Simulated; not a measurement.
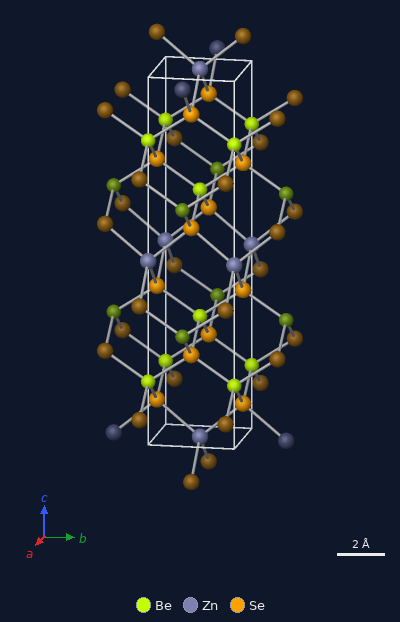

Figure 1. The input geometry (ball-and-stick view of the cell 2 times as large as that of the calculation, set on its symmetry axes, seen slightly off an axis; neighbours outside the cell are drawn fainter). An atom can appear more than once, as a periodic image. Near neighbours in the periodic cell (some may lie outside the picture): Be has 4 Se at 2.26 to 2.27 Å; Zn has 4 Se at 2.44 Å; Se has 2 Be at 2.26 Å and 2 Zn at 2.44 Å; Se has 4 Be at 2.27 Å.

## Be$_{2}$ZnSe$_{3}$: geometry relaxation

- system: Be$_{2}$ZnSe$_{3}$ (I-4m2, 6 atoms in the cell)
- method: DFT PBE, scalar-relativistic, plane waves, PAW, no spin polarisation

The structure was made by a generator, so it may or may not be a known phase.

What the program printed:
```
basis.fft_grid_basis auto: the FFT boxes are laid along the combinations [[1, 0, 1], [0, 1, 1], [0, 0, 1]] of the cell's own vectors, 3.774, 3.774 and 8.556 Å long. The dense box has 27×27×60 points. Along the cell's own vectors, as sized, it would have 60×60×60, 4.94 times as many. Of the 8 symmetry operations that the crystal satisfies within crystal.symmetry.tolerance (time reversal apart; of a slab, those that keep its plane) the dense box along the cell's own vectors carries 8, and the one as laid loses 6 of those. basis.fft_grid_basis: typed keeps the cell's own vectors: state it where this run's energies or levels are differenced outside the engine with another run's, or held beside a run that keeps those vectors.
Engine: dft, x86_64-unknown-linux-gnu
Pseudopotentials: kind: paw
Pseudopotential: Be, paw, valence charge 2, recommended cutoff 420 eV (normal), Be.paw
Pseudopotential: Zn, paw, valence charge 12, recommended cutoff 420 eV (normal), Zn.paw
Pseudopotential: Se, paw, valence charge 16, recommended cutoff 420 eV (normal), Se.paw
Functional definition: PBE
  parameter kappa = 0.804
  parameter beta = 0.06672455060314922
  exchange = pbe_x(kappa = kappa, mu = beta*pi^2/3)
  correlation = pbe_c(beta = beta)
Crystal: 6 atoms, lattice volume = 115.800 Å³
Basis set: ecut = 420 eV, 2247 PW (Γ), FFT grids on a1+a3, a2+a3, a3, exchange–correlation on 54×54×120 points (8 copies of the dense FFT grid, shifted against one another)
Bands: 39, of which v1, the nominal top of the filled ones, is band 32 counted from 1 (31 counted from 0)
Symmetry: 8 space group operations
Space group: I-4m2 (ITA 119), of the structure as read, at distance tolerance 4.9e-5 Å
k-points: 59 of 512 (time reversal used)
Non-local potential: Be, projectors of the file, l = 0: 2, l = 1: 2, l = 2: 1
Non-local potential: Zn, projectors of the file, l = 0: 2, l = 1: 2, l = 2: 3, l = 3: 1
Non-local potential: Se, projectors of the file, l = 0: 2, l = 1: 2, l = 2: 3, l = 3: 1
PAW form: soft (Blöchl's): semilocal exchange-correlation on the pseudo side does not see the compensation charge
PAW one-centre angular grid: Be, 110 points (default); XC on 64 Gauss nodes
PAW one-centre angular grid: Zn, 590 points (default); XC on 64 Gauss nodes
PAW one-centre angular grid: Se, 590 points (default); XC on 64 Gauss nodes
Initial density: superposition of atomic densities (neutral atoms: chi_scale 0, normalization atom), corrected by the library's trained network
Initial wavefunctions: pseudopotential atomic-orbital guess
Functional: x = pbe(κ = 0.804, μ = 0.2195149727645171), c = pbe(β = 0.06672455060314922)
SCF iter   1: F=—  HF=-19916.247987 eV  |F-HF|=—  |Δ(HF+E_count)|=         —  Δρ=6.50e-4  dr2=7.67e-4  ethr=1.77e-3  ⟨swp⟩=5.2  Hψ=8251  notcnv=0  defer=227
preconditioner: auto → Resta (q_TF=auto, 2.472 Å⁻¹)  ε∞=4.5  [insulator: Δε(μ)=2.646 eV  Ē_g=10.689 eV  n_scr=26 (ndim 8)  ℏωp=20.1 eV  f_vac=0.038  ε∞_Penn≈4.5]
SCF iter   2: F=—  HF=-19916.247902 eV  |F-HF|=—  |Δ(HF+E_count)|=   8.51e-5  Δρ=4.66e-4  dr2=3.65e-4  ethr=1.20e-6  ⟨swp⟩=2.0  Hψ=4322  notcnv=0  defer=295
SCF iter   3: F=—  HF=-19916.247914 eV  |F-HF|=—  |Δ(HF+E_count)|=   1.21e-5  Δρ=2.12e-4  dr2=6.70e-5  ethr=5.70e-7  ⟨swp⟩=2.1  Hψ=3306  notcnv=0  defer=295
SCF iter   4: F=—  HF=-19916.248004 eV  |F-HF|=—  |Δ(HF+E_count)|=   8.92e-5  Δρ=9.66e-5  dr2=8.80e-6  ethr=1.05e-7  ⟨swp⟩=2.0  Hψ=3524  notcnv=0  defer=175
SCF iter   5: F=—  HF=-19916.248004 eV  |F-HF|=—  |Δ(HF+E_count)|=   1.49e-7  Δρ=4.65e-5  dr2=2.53e-6  ethr=1.38e-8  ⟨swp⟩=2.0  Hψ=2997  notcnv=0  defer=182
SCF iter   6: F=—  HF=-19916.248004 eV  |F-HF|=—  |Δ(HF+E_count)|=   3.92e-7  Δρ=1.86e-5  dr2=5.33e-7  ethr=3.96e-9  ⟨swp⟩=2.0  Hψ=4012  notcnv=0  defer=197
SCF iter   7: F=-19916.248004 eV  HF=-19916.248004 eV  |F-HF|=8.59e-9  |Δ(HF+E_count)|=   1.29e-7  Δρ=6.91e-6  dr2=7.80e-8  ethr=1.56e-10  ⟨swp⟩=9.1  Hψ=12436  notcnv=0
SCF 1 converged in 7 iterations: F = -19916.248004 eV  dr2 = 7.80e-8
  greatest PAW one-centre occupation: 1.000 electrons in one spin orbital (limit 2), on the Se atom at site 4 (counted from 0), in its partial waves of l = 2
relax step   1: F+E_penalty+E_count = -19916.24800428 eV  Δ(F+E_penalty+E_count) = +0.000e0 eV  max|allowed force component| = 5.514e-3 eV/Å  Δτ_max = 0.0000 Å  P = -0.011 GPa  Ω = 115.800 Å³  (7 SCF iters, dr2 threshold 1.00e-7 eV, accepted)
Crystal: 6 atoms, lattice volume = 115.779 Å³
Initial density: handed on by an earlier stage of this run
Initial wavefunctions: those handed on with the density
iter 1 solved again at ethr=2.41e-9 eV; its pass at ethr=3.10e-3 eV (dr2=1.54e-6 eV) is discarded
SCF iter   1: F=—  HF=-19916.247944 eV  |F-HF|=—  |Δ(HF+E_count)|=         —  Δρ=4.86e-5  dr2=1.52e-6  ethr=2.41e-9  ⟨swp⟩=2.1  Hψ=8919  notcnv=0  defer=132
preconditioner: auto → Resta (q_TF=auto, 2.472 Å⁻¹)  ε∞=4.5  [insulator: Δε(μ)=2.651 eV  Ē_g=10.684 eV  n_scr=26 (ndim 8)  ℏωp=20.1 eV  f_vac=0.038  ε∞_Penn≈4.5]
SCF iter   2: F=—  HF=-19916.248014 eV  |F-HF|=—  |Δ(HF+E_count)|=   7.03e-5  Δρ=2.70e-5  dr2=5.30e-7  ethr=2.37e-9  ⟨swp⟩=1.0  Hψ=2169  notcnv=0  defer=132
SCF iter   3: F=—  HF=-19916.248015 eV  |F-HF|=—  |Δ(HF+E_count)|=   1.16e-7  Δρ=1.17e-5  dr2=1.03e-7  ethr=8.28e-10  ⟨swp⟩=2.0  Hψ=3031  notcnv=0  defer=132
SCF iter   4: F=—  HF=-19916.248014 eV  |F-HF|=—  |Δ(HF+E_count)|=   5.46e-8  Δρ=3.01e-6  dr2=9.40e-9  ethr=1.61e-10  ⟨swp⟩=2.0  Hψ=2995  notcnv=0  defer=132
SCF iter   5: F=-19916.248014 eV  HF=-19916.248014 eV  |F-HF|=3.53e-10  |Δ(HF+E_count)|=   4.57e-9  Δρ=7.81e-7  dr2=7.94e-10  ethr=2.97e-12  ⟨swp⟩=7.1  Hψ=10864  notcnv=0
SCF 2 converged in 5 iterations: F = -19916.248014 eV  dr2 = 7.94e-10
relax step   2: F+E_penalty+E_count = -19916.24801449 eV  Δ(F+E_penalty+E_count) = -1.021e-5 eV  max|allowed force component| = 1.074e-3 eV/Å  Δτ_max = 0.0008 Å  P = +0.000 GPa  Ω = 115.779 Å³  energy of the carried Pulay correction = +4.147e-6 eV  (5 SCF iters, dr2 threshold 1.90e-9 eV, accepted)
Crystal: 6 atoms, lattice volume = 115.780 Å³
iter 1 solved again at ethr=1.08e-10 eV; its pass at ethr=3.10e-3 eV (dr2=6.91e-8 eV) is discarded
SCF iter   1: F=—  HF=-19916.247944 eV  |F-HF|=—  |Δ(HF+E_count)|=         —  Δρ=1.08e-5  dr2=7.07e-8  ethr=1.08e-10  ⟨swp⟩=2.9  Hψ=9883  notcnv=0  defer=14
SCF iter   2: F=—  HF=-19916.248015 eV  |F-HF|=—  |Δ(HF+E_count)|=   7.06e-5  Δρ=5.90e-6  dr2=2.24e-8  ethr=1.08e-10  ⟨swp⟩=2.0  Hψ=3120  notcnv=0  defer=14
SCF iter   3: F=—  HF=-19916.248015 eV  |F-HF|=—  |Δ(HF+E_count)|=   4.32e-9  Δρ=1.85e-6  dr2=2.59e-9  ethr=3.50e-11  ⟨swp⟩=2.0  Hψ=3153  notcnv=0  defer=14
SCF iter   4: F=—  HF=-19916.248015 eV  |F-HF|=—  |Δ(HF+E_count)|=   1.06e-9  Δρ=6.84e-7  dr2=4.12e-10  ethr=4.05e-12  ⟨swp⟩=2.0  Hψ=2995  notcnv=0  defer=14
SCF iter   5: F=-19916.248015 eV  HF=-19916.248015 eV  |F-HF|=2.91e-11  |Δ(HF+E_count)|=  6.91e-11  Δρ=2.08e-7  dr2=4.39e-11  ethr=1.00e-12  ⟨swp⟩=5.1  Hψ=10616  notcnv=0
SCF 3 converged in 5 iterations: F = -19916.248015 eV  dr2 = 4.39e-11
  greatest PAW one-centre occupation: 1.000 electrons in one spin orbital (limit 2), on the Se atom at site 3 (counted from 0), in its partial waves of l = 2
relax step   3: F+E_penalty+E_count = -19916.24801470 eV  Δ(F+E_penalty+E_count) = -2.073e-7 eV  max|allowed force component| = 1.359e-4 eV/Å  Δτ_max = 0.0002 Å  P = -0.001 GPa  Ω = 115.780 Å³  energy of the carried Pulay correction = +3.794e-6 eV  (5 SCF iters, dr2 threshold 7.21e-11 eV, accepted)
Initial wavefunctions: pseudopotential atomic-orbital guess (no wavefunctions were taken with the density)
iter 1 solved again at ethr=2.29e-7 eV; its pass at ethr=3.10e-3 eV (dr2=1.47e-4 eV) is discarded
SCF iter   1: F=—  HF=-19916.247939 eV  |F-HF|=—  |Δ(HF+E_count)|=         —  Δρ=7.04e-7  dr2=4.01e-10  ethr=2.29e-7  ⟨swp⟩=3.0  Hψ=13979  notcnv=0  defer=295
eigensolver tolerance schedule: the retry pair's looser diagonalisation over-reported the residual by 366451.19 of it (diagonalisation noise at an unbounded share of the residual, at the tolerance the schedule requests for it); recorded, not acted on — ethr = c·dr2/N_el stays at c = 1.0e-1
preconditioner: auto → Resta (q_TF=auto, 2.472 Å⁻¹)  ε∞=4.5  [insulator: Δε(μ)=2.651 eV  Ē_g=10.688 eV  n_scr=26 (ndim 8)  ℏωp=20.1 eV  f_vac=0.038  ε∞_Penn≈4.5]
SCF iter   2: F=—  HF=-19916.248008 eV  |F-HF|=—  |Δ(HF+E_count)|=   6.93e-5  Δρ=5.63e-7  dr2=2.18e-10  ethr=1.00e-12  ⟨swp⟩=3.4  Hψ=6066  notcnv=0  defer=216
SCF iter   3: F=—  HF=-19916.248008 eV  |F-HF|=—  |Δ(HF+E_count)|=  2.18e-11  Δρ=3.02e-7  dr2=5.97e-11  ethr=1.00e-12  ⟨swp⟩=2.3  Hψ=3264  notcnv=0  defer=216
SCF iter   4: F=—  HF=-19916.248008 eV  |F-HF|=—  |Δ(HF+E_count)|=  3.64e-11  Δρ=1.42e-7  dr2=1.58e-11  ethr=1.00e-12  ⟨swp⟩=1.0  Hψ=2170  notcnv=0  defer=216
SCF iter   5: F=-19916.248008 eV  HF=-19916.248008 eV  |F-HF|=0.00e0  |Δ(HF+E_count)|=  7.28e-12  Δρ=4.75e-8  dr2=1.95e-12  ethr=1.00e-12  ⟨swp⟩=10.1  Hψ=13640  notcnv=0
SCF 4 converged in 5 iterations: F = -19916.248008 eV  dr2 = 1.95e-12
relax step   4: F+E_penalty+E_count = -19916.24800831 eV  Δ(F+E_penalty+E_count) = +6.392e-6 eV  max|allowed force component| = 1.367e-4 eV/Å  Δτ_max = 0.0000 Å  P = -0.001 GPa  Ω = 115.780 Å³  stress off target by 1.05e-3 GPa  SCF on the basis re-selected at this cell (its energy is not comparable with the rows above)  (5 SCF iters)
```

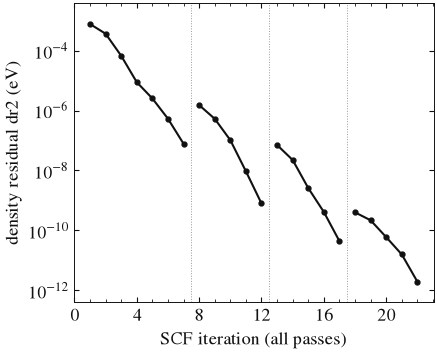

Figure 2. Convergence of the self-consistent field: density residual dr2 against the SCF iteration. The dotted lines part the SCF passes of the relaxation: geometry steps, rejected trials and re-solves on a re-selected basis. The passes take 7, 5, 5 and 5 iterations.

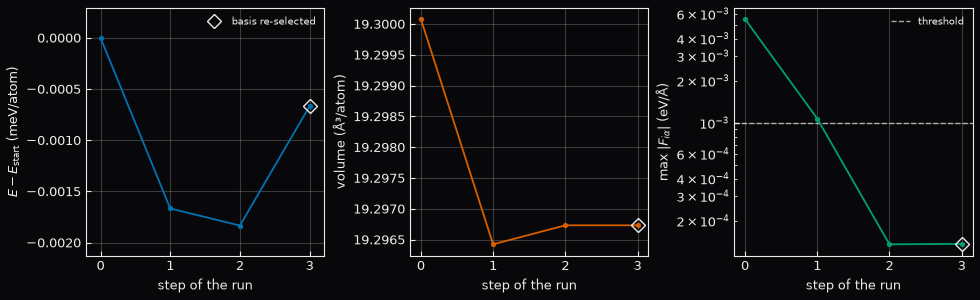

Figure 3. Progress of the relaxation, step by step (the first geometry is step 0 here and step 1 in the log). Over 2 geometry steps the energy falls by next to nothing (0.0 meV per atom). The largest force component goes from 0.0055 to 0.00014 eV/Å. Pressure: −0.01 GPa at the start and 0.00 GPa at the end. No atom moves by more than 0.005 Å relative to the cell. The space group stays I-4m2 (No. 119). A last SCF at the same geometry on a re-selected plane-wave basis shifts the energy by +0.0 meV per atom.

```
basis re-selected at this cell: Δ(F+E_penalty+E_count) = +6.392e-6 eV, ΔP = +0.000 GPa vs the last step (what re-selecting the basis moved, of the pressure what is left beyond the Pulay correction that the steps carried, after the strain that the cell walked since its last selection, with what the two solves' SCF thresholds leave and, on support functions, any second-order correction that the steps lacked; it is no measure of the basis error at this ecutwfc). This SCF's stress stands 1.05e-3 GPa from its target on what of the cell is left free (relax.cell.stress_tol is 1.00e-2 GPa) and its largest allowed force component is 1.37e-4 eV/Å (relax.f_tol is 1.00e-3 eV/Å): within both
SCF converged after 5 iterations
Free energy (F): -19916.248008 eV
Harris-Foulkes:  -19916.248008 eV  (|F-HF|=0.00e0)
Internal energy: -19916.248008 eV  (E = F + TS)
E sigma→0 (E₀):  -19916.248008 eV
Fermi energy:    6.777096 eV
--- Per-component energies (eV) ---
  E_band       = -1158.882663
  E_kinetic    = 526.319322
  E_local      = -9636.988807  (includes V_loc(G=0)·N_el)
  E_nonlocal   = -1165.634814
  E_hartree    = 4623.091835
  E_xc         = -488.919786
  E_vxc        = -387.693613  (∫ρ·V_xc dr)
  E_paw        = -7680.002022  (= ΣΔE_a)
  E_vpaw       = 258.933757  (= ΣTr[D̂ρ^β])
  E_aug_tail   = -0.002111  (compensation charges beyond the density's cutoff)
  E_ewald      = -6094.111626
  E_smearing   = -0.000000  (= −TS)
  E_closure    = 0.000000  (closes the sum)
  Σ components = -19916.248008   (vs F -19916.248008, Δ=0.00e0)
--- Forces (eV/Å), atoms counted from 1 ---
  atom   1  Be    -0.00000000    -0.00000000     0.00013671
  atom   2  Be    -0.00000000     0.00000000    -0.00013671
  atom   3  Zn    -0.00000000     0.00000000     0.00000000
  atom   4  Se     0.00000000     0.00000000    -0.00009108
  atom   5  Se     0.00000000     0.00000000     0.00009108
  atom   6  Se     0.00000000     0.00000000     0.00000000
  max |Σ_I F_I| component: 2.78e-17 eV/Å
--- Stress (GPa, compression-positive) ---
       -0.001046       0.000000       0.000000
        0.000000      -0.001046       0.000000
       -0.000000       0.000000       0.000331
  P = ⅓ Tr σ = -0.0006 GPa (-0.006 kbar)
--- Band table (eV; the first three rows and the last of 59) ---
  k-point 0: bands = ["-40.0540", "-40.0540", "-40.0536", "-40.0536", "-40.0530", "-40.0530", "-40.0435", "-40.0435", "-40.0412", "-40.0383", "-40.0383", "-40.0357", "-40.0335", "-40.0335", "-40.0274", "-6.8113", "-5.9172", "-5.6247", "0.2946", "0.3603", "0.3603", "0.4729", "0.6256", "2.4220", "3.0661", "4.3233", "4.3233", "4.9586", "4.9586", "6.5182", "6.7771", "6.7771", "9.4448", "9.6965", "10.2673", "11.1446", "11.6271", "11.9918", "11.9918"]
  k-point 1: bands = ["-40.0540", "-40.0540", "-40.0537", "-40.0536", "-40.0529", "-40.0529", "-40.0434", "-40.0433", "-40.0411", "-40.0384", "-40.0383", "-40.0357", "-40.0335", "-40.0335", "-40.0273", "-6.6370", "-5.8315", "-5.5669", "0.3387", "0.3508", "0.3818", "0.5104", "0.6036", "2.1765", "2.8419", "3.9634", "4.1713", "4.7900", "4.7901", "5.6649", "6.0948", "6.3368", "10.5774", "10.5996", "11.1401", "11.4710", "11.9368", "12.5098", "12.7512"]
  k-point 2: bands = ["-40.0541", "-40.0540", "-40.0537", "-40.0536", "-40.0528", "-40.0528", "-40.0430", "-40.0429", "-40.0407", "-40.0385", "-40.0384", "-40.0358", "-40.0335", "-40.0335", "-40.0272", "-6.1704", "-5.6255", "-5.4450", "0.3460", "0.4077", "0.4952", "0.5159", "0.6062", "1.9329", "2.4064", "3.2119", "3.4728", "3.7929", "4.7812", "5.1920", "5.2315", "5.5102", "10.4463", "10.7660", "11.6647", "12.3021", "12.9491", "13.3312", "13.9160"]
  k-point 58: bands = ["-40.0540", "-40.0540", "-40.0536", "-40.0536", "-40.0530", "-40.0530", "-40.0435", "-40.0434", "-40.0412", "-40.0383", "-40.0383", "-40.0357", "-40.0335", "-40.0335", "-40.0274", "-6.6062", "-6.4016", "-5.3169", "0.3616", "0.3616", "0.3625", "0.4419", "0.6256", "1.7483", "4.1158", "4.1158", "4.6850", "4.9749", "5.5478", "5.5478", "6.2646", "6.2646", "9.4285", "10.5395", "10.8194", "11.1825", "11.4552", "11.9984", "13.0152"]
--- Relaxed structure (3 steps of the walk, 3 accepted, 1 SCFs on fresh bases) ---
  F+E_penalty+E_count = -19916.24800831 eV   max|allowed force component| = 1.367e-4 eV/Å   (the final SCF, on the basis selected at the relaxed cell)
  cell:  # Å, volume = 115.7804 Å³
    - [-1.8873330912533735, 1.8873330912533735, 8.12602050484375]
    - [1.8873330912533735, -1.8873330912533735, 8.12602050484375]
    - [1.8873330912533735, 1.8873330912533735, -8.12602050484375]
  atoms:
    - { symbol: Be, position: [0.8279807709809981, 0.8279807709809981, -8.647689032730821e-35] }
    - { symbol: Be, position: [0.17201922901900213, 0.17201922901900213, 3.42390619578362e-36] }
    - { symbol: Zn, position: [0.5, 0.5, -9.97286391148862e-35] }
    - { symbol: Se, position: [0.4045091331578551, 0.904509133157855, 0.5] }
    - { symbol: Se, position: [0.09549086684214503, 0.595490866842145, 0.5] }
    - { symbol: Se, position: [0.75, 0.24999999999999997, 0.49999999999999994] }
```

Trajectory as extended XYZ (Å, eV, eV/Å), 4 frames, from step=1 to step=4:
```
6
Lattice="-1.8872 1.8872 8.1287 1.8872 -1.8872 8.1287 1.8872 1.8872 -8.1287" Properties=species:S:1:pos:R:3:forces:R:3 step=1 energy=-19916.24800 pressure_GPa=-0.01
Be    0.0000    0.0000   13.4611    0.0000   0.0000  -0.0003
Be    0.0000    0.0000    2.7963    0.0000   0.0000   0.0003
Zn    0.0000    0.0000    8.1287    0.0000   0.0000   0.0000
Se    1.8872    0.0000    6.5769    0.0000   0.0000  -0.0055
Se    1.8872    0.0000    1.5518    0.0000   0.0000   0.0055
Se    0.0000    1.8872    4.0644    0.0000   0.0000   0.0000
6
Lattice="-1.8874 1.8874 8.1252 1.8874 -1.8874 8.1252 1.8874 1.8874 -8.1252" Properties=species:S:1:pos:R:3:forces:R:3 step=2 energy=-19916.24801 pressure_GPa=0.00
Be    0.0000    0.0000   13.4549    0.0000   0.0000   0.0007
Be    0.0000    0.0000    2.7955    0.0000   0.0000  -0.0007
Zn    0.0000    0.0000    8.1252    0.0000   0.0000   0.0000
Se    1.8874    0.0000    6.5733    0.0000   0.0000   0.0011
Se    1.8874    0.0000    1.5519    0.0000   0.0000  -0.0011
Se    0.0000    1.8874    4.0626    0.0000   0.0000   0.0000
6
Lattice="-1.8873 1.8873 8.1260 1.8873 -1.8873 8.1260 1.8873 1.8873 -8.1260" Properties=species:S:1:pos:R:3:forces:R:3 step=3 energy=-19916.24802 pressure_GPa=-0.00
Be    0.0000    0.0000   13.4564    0.0000   0.0000   0.0001
Be    0.0000    0.0000    2.7957    0.0000   0.0000  -0.0001
Zn    0.0000    0.0000    8.1260    0.0000   0.0000   0.0000
Se    1.8873    0.0000    6.5741    0.0000   0.0000  -0.0001
Se    1.8873    0.0000    1.5519    0.0000   0.0000   0.0001
Se    0.0000    1.8873    4.0630    0.0000   0.0000   0.0000
6
Lattice="-1.8873 1.8873 8.1260 1.8873 -1.8873 8.1260 1.8873 1.8873 -8.1260" Properties=species:S:1:pos:R:3:forces:R:3 step=4 energy=-19916.24801 pressure_GPa=-0.00
Be    0.0000    0.0000   13.4564    0.0000   0.0000   0.0001
Be    0.0000    0.0000    2.7957    0.0000   0.0000  -0.0001
Zn    0.0000    0.0000    8.1260    0.0000   0.0000   0.0000
Se    1.8873    0.0000    6.5741    0.0000   0.0000  -0.0001
Se    1.8873    0.0000    1.5519    0.0000   0.0000   0.0001
Se    0.0000    1.8873    4.0630    0.0000   0.0000   0.0000
```

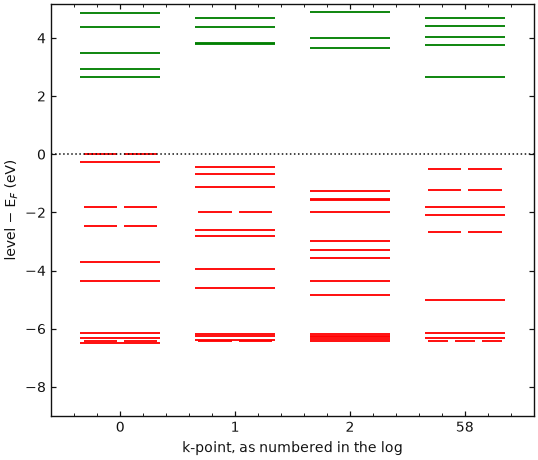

Figure 4. Kohn–Sham levels near the Fermi level (dotted) at the few k-points that the log prints; levels within 0.02 eV of each other stand side by side. Among these points the highest filled and lowest empty levels are 2.65 eV apart, which is the gap on the mesh.

This output came from the following input.

The input:
```yaml
crystal:
  lattice:
    - [-1.8871845406, 1.8871845406, 8.1287059405]
    - [1.8871845406, -1.8871845406, 8.1287059405]
    - [1.8871845406, 1.8871845406, -8.1287059405]
  atoms:
    - { symbol: Be, position: [0.827998996, 0.827998996, 0.0] }
    - { symbol: Be, position: [0.172001004, 0.172001004, 0.0] }
    - { symbol: Zn, position: [0.5, 0.5, 0.0] }
    - { symbol: Se, position: [0.4045472051, 0.9045472051, 0.5] }
    - { symbol: Se, position: [0.0954527949, 0.5954527949, 0.5] }
    - { symbol: Se, position: [0.75, 0.25, 0.5] }
basis:
  ecutwfc: 420
kpoints:
  mp_grid: { grid: [8, 8, 8] }
hamiltonian:
  xc: pbe
scf:
  occupations: { method: fixed }
output:
  forces: true
  stress: true
  eigenvalues: true
relax:
  adjacent_minimum: "off"
  f_tol: 0.001
  max_steps: 60
  cell: { stress_tol: 0.01 }
```

Launched with:
```bash
dft run input.yaml --threads 1 --pin off --max-ram 2560MiB --backend cpu --events-out ev --progress --plain --runs-dir out
```

Key numbers:

```json
{"quantity": "outcome", "value": "converged"}
{"quantity": "space group (tolerance 0.01 Å)", "value": "I-4m2 (119)"}
{"quantity": "electrons treated", "value": "64"}
{"quantity": "free energy", "value": "−19916.2480 eV"}
{"quantity": "Fermi energy", "value": "6.777 eV"}
{"quantity": "gap on the k-point mesh", "value": "2.65 eV"}
{"quantity": "pressure", "value": "0.00 GPa"}
{"quantity": "final volume", "value": "115.78 Å³"}
{"quantity": "largest force (length of the vector) at the end", "value": "under 0.001 eV/Å"}
{"quantity": "final cell", "value": "a = 8.553 Å, b = 8.553 Å, c = 8.553 Å, α = 154.50°, β = 154.50°, γ = 36.37°"}
{"quantity": "hardware", "value": "1 thread of Intel Xeon (Granite Rapids), 176 GiB of memory available, shared host"}
{"quantity": "wall time", "value": "48 s"}
{"quantity": "peak memory", "value": "0.51 GiB"}
```
